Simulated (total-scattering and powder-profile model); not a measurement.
# Thermal motion in the pair distribution function of CdNi₃N

CdNi₃N in the cubic space group Pm3̄m, a = 3.848 Å. G(r) was computed for neutrons from the same positions with three strengths of thermal motion, and cut at Q = 30 Å⁻¹.

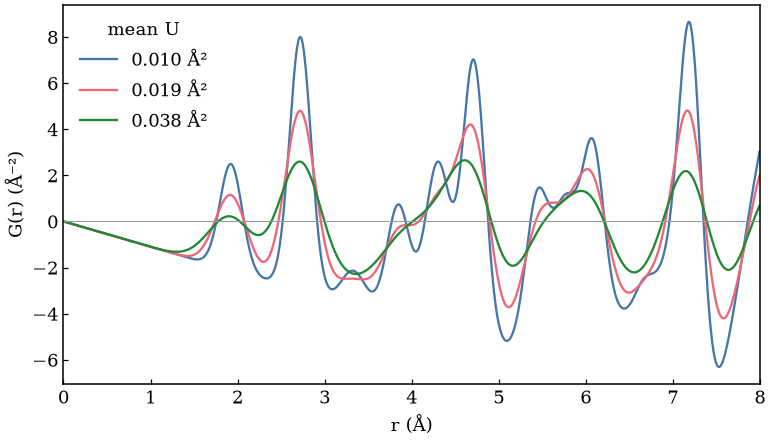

The highest peak shown, at 7.18 Å, sinks from 8.7 to 2.2 Å⁻² as the mean square displacement of the atoms (along one direction) goes from 0.010 to 0.038 Å². A pair's distance spreads by the displacements of both atoms, so its peak has the variance Uᵢ + Uⱼ; the number of pairs, and with it the area, stays. The model lets near neighbours move partly together, which keeps the first peaks sharper than the far ones.
